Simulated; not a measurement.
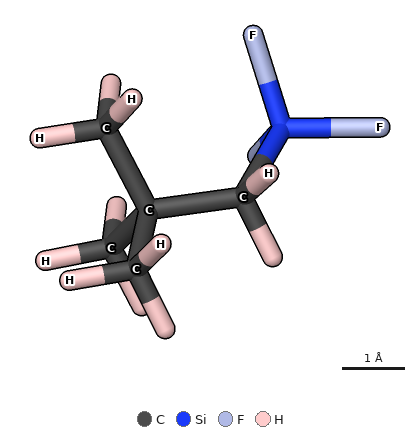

*The input geometry (stick view, seen at a tilt).*

# C5H11F3Si: single-point calculation

The run: single-point calculation of C5H11F3Si, SMILES CC(C)(C)C[Si](F)(F)F. Method and program: RHF-CCSD(T), frozen core/def2-TZVPP.

The geometry comes from this level: PBE0-D4/def2-TZVP.

### Output
```
Functional definition: HF
  name "HF"
  cite "Fock, Z. Phys. 61, 126 (1930) doi:10.1007/BF01340294"
  parent pbe
  exchange = exact_x
  correlation = 0
2648 factors; integrals over basis functions are off by at most 1.0e-3 eV
mean field evaluation 1: about -21311.4792 eV, gradient 5.7e1 eV
mean field evaluation 2: about -21311.8375 eV, gradient 5.7e1 eV
mean field evaluation 4: about -21318.8408 eV, gradient 5.5e0 eV
mean field evaluation 8: about -21318.9483 eV, gradient 2.3e-1 eV
mean field evaluation 16: about -21317.0366 eV, gradient 2.9e1 eV
mean field -21318.94849870 eV, -783.4569068248 hartree, gradient 4.7e-6 eV, S^2 0.000000; 0 other end points of the search recorded, 0 dependent functions left out
13 core orbitals not correlated: weight in the atoms' cores, before any rotation towards them, 1.000 or more for the frozen orbitals, at most 0.000 for the correlated occupied ones
reference -21318.94849870 eV, -783.4569068248 hartree; 28, 28 occupied and 403, 403 virtual orbitals, 2648 factors
second order -47.41382398 eV of doubles, -0.00000000 eV of singles
cycle   1  -47.77680053 eV  change   -3.6e-1 eV  update   1.3e-1
cycle   2  -48.74082167 eV  change   -9.6e-1 eV  update   3.6e-2
cycle   3  -48.94635681 eV  change   -2.1e-1 eV  update   1.7e-2
cycle   4  -48.93025561 eV  change    1.6e-2 eV  update   3.3e-3
cycle   5  -48.92887039 eV  change    1.4e-3 eV  update   1.3e-3
cycle   6  -48.92987695 eV  change   -1.0e-3 eV  update   3.2e-4
cycle   7  -48.92976680 eV  change    1.1e-4 eV  update   1.2e-4
cycle   8  -48.92969024 eV  change    7.7e-5 eV  update   3.0e-5
cycle   9  -48.92969885 eV  change   -8.6e-6 eV  update   1.1e-5
```

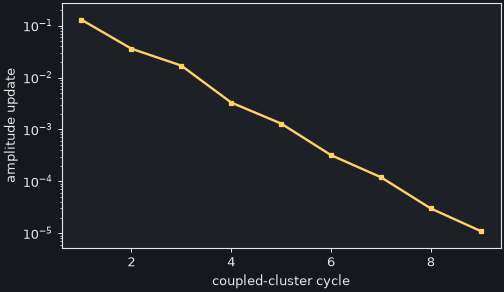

*Convergence of the coupled-cluster equations: amplitude update against the coupled-cluster cycle.*

The residual falls at every step.

```
perturbative correction -1.70895383 eV, -0.0628028950 hartree
Total energy: -21369.58715137 eV, -785.3178429866 hartree
```

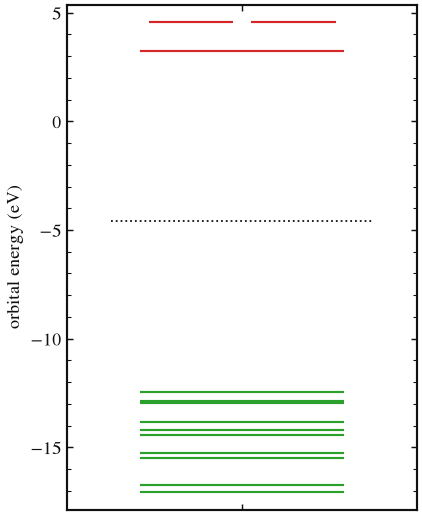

*Orbital energies near the frontier; the dotted line parts filled from empty levels, and levels within 0.02 eV of each other stand side by side.*

Highest filled −12.44 eV, lowest empty 3.24 eV, 15.68 eV apart.

This output came from the following input.

### Input
```yaml
crystal:
  periodic: [false, false, false]
  atoms:
    - {symbol: C, position_ang: [0.149412, -1.054258, -1.230500]}
    - {symbol: C, position_ang: [0.392852, -0.358360, 0.106058]}
    - {symbol: C, position_ang: [1.868471, -0.495432, 0.476607]}
    - {symbol: C, position_ang: [-0.455326, -1.017374, 1.190578]}
    - {symbol: C, position_ang: [0.068290, 1.144021, 0.001846]}
    - {symbol: Si, position_ang: [-1.631463, 1.701351, -0.421630]}
    - {symbol: F, position_ang: [-2.133944, 1.195894, -1.832876]}
    - {symbol: F, position_ang: [-1.668485, 3.281278, -0.468777]}
    - {symbol: F, position_ang: [-2.725787, 1.255652, 0.628783]}
    - {symbol: H, position_ang: [0.731726, -0.588536, -2.030355]}
    - {symbol: H, position_ang: [-0.902719, -1.022773, -1.522495]}
    - {symbol: H, position_ang: [0.445892, -2.104483, -1.169518]}
    - {symbol: H, position_ang: [2.080687, -0.012206, 1.434290]}
    - {symbol: H, position_ang: [2.149225, -1.548544, 0.562009]}
    - {symbol: H, position_ang: [2.509191, -0.037159, -0.281782]}
    - {symbol: H, position_ang: [-1.520914, -0.986600, 0.951841]}
    - {symbol: H, position_ang: [-0.315611, -0.523803, 2.156282]}
    - {symbol: H, position_ang: [-0.171652, -2.066414, 1.307327]}
    - {symbol: H, position_ang: [0.311919, 1.637486, 0.951838]}
    - {symbol: H, position_ang: [0.726634, 1.609659, -0.743125]}
basis:
  gaussian: {orbitals: def2-TZVPP}
correlation: {method: ccsd_t}
output: {orbitals: {seedname: orbitals}}
```

Command:
```bash
dft run in.yaml --threads 4 --pin off --events-out ev --progress --plain --max-ram 41984MiB --backend cuda --devices 0, --max-vram 37GiB
```

### Key numbers

| quantity | value |
| --- | --- |
| outcome | converged |
| total energy | −21369.5872 eV |
| mean-field energy | −21318.9485 eV |
| CCSD correlation | −48.9297 eV |
| (T) correction | −1.7090 eV |
| T1 diagnostic | 0.010 |
| SCF solution under orbital rotations | stable |
| HOMO | −12.44 eV |
| LUMO | 3.24 eV |
| hardware | 4 CPU threads and a GPU, shared host |
| wall time | 31 s (CPU time 29 s) |
| peak memory | 1 GiB |

Hardware: one NVIDIA H100 GPU, with 4 threads of AMD EPYC 7R13. The machine and GPU were shared, and the program was a development build.
